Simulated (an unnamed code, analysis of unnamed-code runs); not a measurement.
# FeSO4 (Pnma): a line between two Fe sites for an added hole, part 2 of 2

Question: does an added hole stay on the Fe atom where it is started in FeSO4 (Pnma), and if so, how high is the barrier for a hop to another Fe site nearby? Model: a cell of 48 host atoms.

unnamed code; plane-wave PAW DFT, PBEsol+U; relaxation of all atoms of a supercell at fixed charge in a uniform background; PAW set soft_1.

So far. Step 2 (The cell without the carrier): The largest displacement from an ideal site is 0.012 Å. Step 3 (The hole on the first site): The largest changes of the moments are -0.49 μB on Fe8, -0.06 μB on O36 and -0.06 μB on O43. The largest part sits on the chosen site.

### Step 4. The hole on the second site

The same start is made on the second site, to get the end of the hop.

Input file B.relax/input.yaml:

```yaml
crystal:
  lattice:
    - [2.6e-07, 6.77286251, 4.82609094]
    - [8.74934011, 3.3e-07, 4.82609094]
    - [8.74934037, 6.77286284, 0.0]
  atoms:
    - { symbol: Fe, position: [0.250365, 0.2497, 0.250277], spin: 4.0 }
    - { symbol: Fe, position: [0.750222, 0.749708, 0.750518], spin: 4.0 }
[... 10 atom lines left out ...]
    - { symbol: S, position: [0.275292, 0.20138, 0.975272] }
[... 1 atom line left out ...]
    - { symbol: S, position: [0.201885, 0.77454, 0.548903] }
[... 5 atom lines left out ...]
    - { symbol: O, position: [0.44929, 0.32002, 0.801265] }
[... 7 atom lines left out ...]
    - { symbol: O, position: [0.175665, 0.292296, 0.063362] }
[... 1 atom line left out ...]
    - { symbol: O, position: [0.28277, 0.683553, 0.467847] }
[... 1 atom line left out ...]
    - { symbol: O, position: [0.187994, 0.633747, 0.748288] }
[... 14 atom lines left out ...]
    - { symbol: O, position: [0.823387, 0.515064, 0.609272] }
total_charge: 1
basis:
  ecutwfc: 420
  xc_grid: 2
hamiltonian:
  xc: pbesol
  hubbard:
    sites: [{ species: Fe, l: d, u_eff: 4.0 }]
    projectors: ortho-atomic
  pseudopotentials: { kind: paw, paw: { folder: soft_1 }, xc_functional: pbe }
kpoints:
  mp_grid: { grid: [1, 1, 1] }
magnetization:
  spin_polarized: true
  initial_magnetization: -1
  spin_locking: { lock_magnetization: hard }
scf:
  occupations: { method: fermi_dirac, width: 0.01 }
  max_iter: 120
  lower_state_search: "off"
output:
  forces: true
relax:
  f_tol: 0.015
  max_steps: 70
  escape_saddle: false
checkpoint:
  write: "../B.relax.run"
  compress: false
  write_wavefunctions: true
  write_every: 100000
```

On the command line:

```console
> dft run input.yaml --threads 8 --pin off --max-ram 18841MiB --backend cpu --events-out ev --progress --plain --runs-dir out
```

Numbers of over 12 decimals in the logs are rounded to 6 here.

The program printed:

```text
[...]
Crystal: 48 atoms, lattice volume = 571.970 Å³
Basis set: ecut = 420 eV, 11187 PW (Γ), exchange–correlation on 120×144×150 points (8 copies of the dense FFT grid, shifted against one another)
Bands: 232, of which v1, the nominal top of the filled ones, is band 184 counted from 1 (183 counted from 0)
Symmetry: 1 space group operations
[...]
k-points: 1
[...]
Starting moments: Σ|m| = 33 μB on 8 of 48 sites
[...]
SCF iter   1: F=—  HF=-60682.293313 eV  |F-HF|=—  |Δ(HF+E_count)|=         —  Δρ=2.73e-1 (↑2.62e-1 ↓2.73e-1)  dr2=1.32e3  dr2_m=1.30e2  M=-1.000 μB ∫|m|=7.259 μB  β_m=0.30  ethr=3.10e-3  ⟨swp⟩=6.0  Hψ=1975  notcnv=0  defer=32
[...]
atoms:
    - { symbol: Fe, position: [0.255597, 0.250711, 0.249100] }
    - { symbol: Fe, position: [0.745042, 0.748739, 0.751584] }
    [... 2 atoms left out ...]
    - { symbol: Fe, position: [0.000337, 0.499757, 0.000329] }
    [... 2 atoms left out ...]
    - { symbol: Fe, position: [0.500333, 0.499762, 0.500295] }
    [... 4 atoms left out ...]
    - { symbol: S, position: [0.273572, 0.203220, 0.974603] }
    [... 1 atom left out ...]
    - { symbol: S, position: [0.195782, 0.775176, 0.550512] }
    [... 5 atoms left out ...]
    - { symbol: O, position: [0.448477, 0.320327, 0.803641] }
    [... 2 atoms left out ...]
    - { symbol: O, position: [0.829050, 0.445378, 0.937390] }
    [... 4 atoms left out ...]
    - { symbol: O, position: [0.178236, 0.288297, 0.064920] }
    [... 1 atom left out ...]
    - { symbol: O, position: [0.277296, 0.680129, 0.474624] }
    [... 1 atom left out ...]
    - { symbol: O, position: [0.184866, 0.640056, 0.742525] }
    [... 1 atom left out ...]
    - { symbol: O, position: [0.140721, 0.199258, 0.925974] }
    [... 13 atoms left out ...]
[key lines of the parts left out:]
SCF converged after 3 iterations
Magnetization: -1.0000 μB (183.0000 up, 184.0000 down)
Free energy (F): -60596.123231 eV
Fermi energy:    6.180538 (↑ 6.180520, ↓ 7.470370) eV
```

Elapsed: 37 s, on 8 threads of Arm Neoverse V2, shared host; peak memory 1.2 GiB; 4.5 min of CPU time.

Distances from Fe5 without and with the hole:

```csv
atom,without (Å),with (Å)
O33,2.01,1.94
O42,2.01,1.94
O26,2.16,2.09
O29,2.16,2.09
O19,2.29,2.18
O24,2.29,2.18
```

The largest changes of the moments are -0.49 μB on Fe5, -0.06 μB on O33 and -0.06 μB on O42. The largest part sits on the chosen site.

### Step 5. Points on the line between the two structures

All atoms move on the straight line between the two relaxed structures, 2.27 amu^1/2 Å long in mass-weighted terms. Each point starts from the state of the point before, once from either end, so that both localised states can be followed; the midpoint is also started with the carrier shared.

Input file A.x0500/input.yaml:

```yaml
crystal:
  lattice:
    - [2.6e-07, 6.77286251, 4.82609094]
    - [8.74934011, 3.3e-07, 4.82609094]
    - [8.74934037, 6.77286284, 0.0]
  atoms:
    - { symbol: Fe, position: [0.252687, 0.253002, 0.248488], spin: 4.0 }
    - { symbol: Fe, position: [0.747953, 0.746459, 0.75219], spin: 4.0 }
[... 10 atom lines left out ...]
    - { symbol: S, position: [0.27306, 0.20485, 0.972192] }
[... 1 atom line left out ...]
    - { symbol: S, position: [0.199787, 0.774082, 0.54992] }
[... 5 atom lines left out ...]
    - { symbol: O, position: [0.447225, 0.324404, 0.796266] }
[... 9 atom lines left out ...]
    - { symbol: O, position: [0.283084, 0.678895, 0.471941] }
[... 1 atom line left out ...]
    - { symbol: O, position: [0.19235, 0.640092, 0.738647] }
[... 1 atom line left out ...]
    - { symbol: O, position: [0.138497, 0.200573, 0.925363] }
[... 12 atom lines left out ...]
    - { symbol: O, position: [0.823234, 0.511975, 0.611517] }
total_charge: 1
basis:
  ecutwfc: 420
  xc_grid: 2
hamiltonian:
  xc: pbesol
  hubbard:
    sites: [{ species: Fe, l: d, u_eff: 4.0 }]
    projectors: ortho-atomic
  pseudopotentials: { kind: paw, paw: { folder: soft_1 }, xc_functional: pbe }
kpoints:
  mp_grid: { grid: [1, 1, 1] }
magnetization:
  spin_polarized: true
  initial_magnetization: -1
  spin_locking: { lock_magnetization: hard }
scf:
  occupations: { method: fermi_dirac, width: 0.01 }
  max_iter: 120
  lower_state_search: "off"
output:
  forces: true
  eigenvalues: true
  eigenstates: { localisation: true }
  write_density: true
  write_potential: true
  volumetric_format: npy
checkpoint:
  read: "../A.x0375.run"
  write: "../A.x0500.run"
  compress: false
  write_wavefunctions: true
  write_every: 100000
```

The program printed:

```text
[...]
Warning: checkpoint.read: the run can stay near the saved state's solution: 46 site(s) moved relative to the saved geometry (max |Δs| = 1.970e-3 fractional); [...]
[...]
Crystal: 48 atoms, lattice volume = 571.970 Å³
Basis set: ecut = 420 eV, 11187 PW (Γ), exchange–correlation on 120×144×150 points (8 copies of the dense FFT grid, shifted against one another)
Bands: 232, of which v1, the nominal top of the filled ones, is band 184 counted from 1 (183 counted from 0)
Symmetry: 1 space group operations
[...]
k-points: 1
[...]
Starting moments: Σ|m| = 33 μB on 8 of 48 sites; this step starts from the density that it was given
[...]
SCF iter  22: F=-60595.909572 eV  HF=-60595.909572 eV  |F-HF|=5.52e-8  |Δ(HF+E_count)|=   4.76e-8  Δρ=2.55e-6 (↑2.55e-6 ↓2.19e-6)  dr2=7.35e-8  dr2_m=3.58e-9  M=-1.000 μB ∫|m|=32.036 μB  ethr=2.72e-11  ⟨swp⟩=8.0  Hψ=3152  notcnv=0
SCF 1 converged in 22 iterations: F = -60595.909572 eV  dr2 = 7.35e-8
[...]
SCF converged after 22 iterations
Stability checked in part: among states of this total moment the steps that led to this state did not find it unstable. No probe was made; neither looks for a lower state of another moment (fixed_total_moment; see scf.lower_state_search)
Magnetization: -1.0000 μB (183.0000 up, 184.0000 down)
Absolute magnetization: 32.0481 μB (∫|ρ↑−ρ↓|, with the PAW one-centre terms)
[...]
Per-site moments (μB) at R_I (Å): [(3.386662, 0.830621), (3.386686, 0.830632), (3.381835, 0.829638), [... 45 left out ...]
Free energy (F): -60595.909572 eV
[...]
Internal energy: -60595.909571 eV  (E = F + TS)
E sigma→0 (E₀):  -60595.909571 eV
Entropy (-TS):   -0.000001 eV (-0.000 meV/atom)
Fermi energy:    6.212160 (↑ 6.212160, ↓ 7.478928) eV
[...]
--- Forces (eV/Å), atoms counted from 1 ---
  atom   1  Fe    -0.09770501    -0.23990299     0.08565556
  atom   2  Fe     0.09767297     0.23971813    -0.08564551
  [... 2 atoms left out ...]
  atom   5  Fe    -0.00018559    -0.00011577    -0.00010859
  [... 2 atoms left out ...]
  atom   8  Fe     0.00000521    -0.00012890     0.00004833
  [... 4 atoms left out ...]
  atom  13  S      1.21733902    -0.07894467    -0.66835978
  [... 1 atom left out ...]
  atom  15  S      1.21129668     0.84900762    -0.45916586
  [... 5 atoms left out ...]
  atom  21  O     -0.45023636    -0.27200310     0.63670017
  [... 2 atoms left out ...]
  atom  24  O     -0.26712172    -0.27126171    -0.49843160
  [... 4 atoms left out ...]
  atom  29  O     -0.81168557     0.33644220     0.10948933
  [... 1 atom left out ...]
  atom  31  O     -0.87649155     0.19063609     0.02946515
  [... 1 atom left out ...]
  atom  33  O     -0.61715637    -0.59767601     0.71031734
  [... 1 atom left out ...]
  atom  35  O     -0.18737117    -0.02069466     0.06804690
  [... 13 atoms left out ...]
  max |Σ_I F_I| component: 2.15e-6 eV/Å
--- Band table (eV) ---
[...]
Occupation matrices written to <dir>
```

It took 9.9 s on 8 threads; peak memory 1.2 GiB.

The column dr2 measures how far the density is from self-consistency, as an energy; F and HF (Harris–Foulkes) agree once it is small.

From eigenstates.tsv, first k-point; energies on the run's zero. The participation number counts the atoms that a state is spread over, of 48; bands count from 0.

```csv
spin,band,energy (eV),occupation,participation,largest share on,share
down,178,5.232,1.00,8.6,Fe5,0.28
down,179,5.338,1.00,2.7,Fe4,0.43
down,180,5.406,1.00,14.7,Fe5,0.15
down,181,5.446,1.00,6.5,Fe4,0.26
down,182,5.598,1.00,2.7,Fe2,0.43
down,183,5.696,1.00,3.5,Fe1,0.38
down,184,9.266,0.00,3.7,Fe4,0.37
down,185,9.274,0.00,2.6,Fe3,0.44
down,186,9.436,0.00,2.6,Fe3,0.44
down,187,9.463,0.00,2.5,Fe3,0.45
down,188,9.520,0.00,2.9,Fe2,0.42
up,177,4.937,1.00,16.9,Fe3,0.11
up,178,4.951,1.00,18.8,Fe1,0.12
up,179,5.220,1.00,13.8,Fe1,0.10
up,180,5.610,1.00,1.7,Fe7,0.75
up,181,5.642,1.00,1.7,Fe6,0.75
up,182,6.083,1.00,1.4,Fe5,0.84
up,183,6.342,0.00,1.6,Fe8,0.80
up,184,6.435,0.00,1.4,Fe8,0.83
up,185,6.519,0.00,1.4,Fe8,0.85
up,186,6.577,0.00,1.5,Fe8,0.82
up,187,7.168,0.00,1.8,Fe8,0.75
```

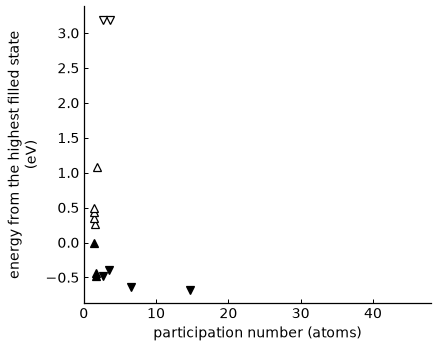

States next to the filling edge at the first k-point: energy against spread. Filled marks are occupied, open marks empty; triangles up and down are the spins.

Under PBEsol+U (4 eV) at the zone centre alone, the highest filled state is spin up, spread over 1 of 48 atoms, and the lowest empty one, 0.26 eV above it, is spin up, spread over 2 of 48 atoms.

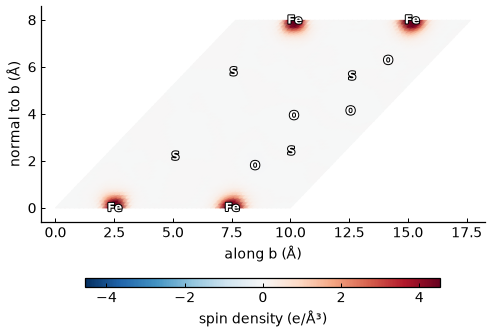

Spin density in the bc plane at fractional x = 0.250, through the centre, with atoms of Fe and S and O within 0.45 Å of it.

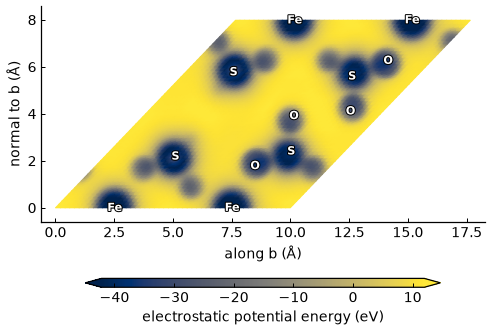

Electrostatic potential energy in the bc plane at fractional x = 0.250, through the centre, with atoms of Fe and S and O within 0.45 Å of it. With pseudopotentials it is smooth inside the atoms' cores, unlike the true potential.

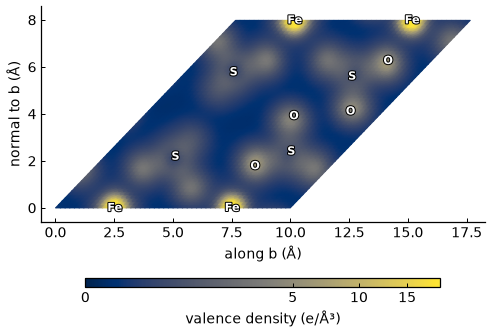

Valence density in the bc plane at fractional x = 0.250, through the centre, with atoms of Fe and S and O within 0.45 Å of it. It is the smooth field of the valence electrons, not physical close to the nuclei. The colour scale is stretched toward low values.

Free energies from the first end:

```csv
started from,fraction,energy (eV),moment change on Fe8 (μB),on Fe5 (μB)
first site,0,0.000,-0.49,-0.01
first site,0.125,0.013,-0.49,0.00
first site,0.25,0.054,-0.49,0.01
first site,0.375,0.121,-0.49,0.02
first site,0.5,0.214,-0.49,0.02
first site,0.625,0.116,0.01,-0.49
second site,0.875,0.013,0.01,-0.49
second site,0.75,0.052,0.02,-0.49
second site,0.625,0.116,0.01,-0.49
second site,0.5,0.186,-0.14,-0.39
second site,0.375,0.121,-0.49,0.02
shared,0.5,0.214,-0.49,0.02
second site,1,0.000,0.00,-0.49
```

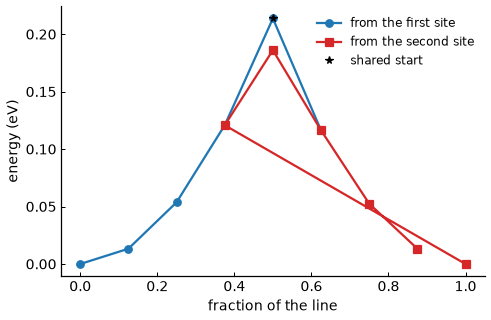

Energy along the line, for each start.

### Step 6. What came out

| Property | Result |
| --- | --- |
| distance of the two sites without the carrier | 5.00 Å |

What this shows: The highest point of the line lies 0.19 eV above the first end, but there the hole is shared along a chain of sites and their images, so this is no barrier of a single pair, which may be higher, and the image-charge term need not cancel. The second site lies about half a repeat away: the first meets it and its image at 5.00 and 5.00 Å, so the cell models a chain, and nothing is concluded on the coupling of a single pair. A shorter hop, 3.39 Å to Fe4 (opposite spin), was not computed. No run compares the localised hole with one spread in the band, so its binding is unknown. The magnetic order was assumed and need not be the ground state. The total moment is locked, so a carrier of the other spin direction was not tried. The program's search for lower electronic states was switched off in all runs, so that each state is followed; none is shown to be the lowest at its structure. No image-charge correction is applied; it nearly cancels along the line while the charge stays localised. What this leaves open: sampling at the zone centre alone can move energies of charged and open-shell states by tenths of an eV or more in cells of this size; the images are only 8.3 Å apart; gap and trapping depend on the U chosen (Fe d 4.0 eV).

[Logs are printed without paths, hosts, clocks, repeated set-up lines and the standing remarks that a program may print on its own settings, such as how far it seeks lower states.]

[Hosts, paths, dates, database ids (printed as entryN), source tags and the programs' standing remarks are cut or masked in the printed files.]
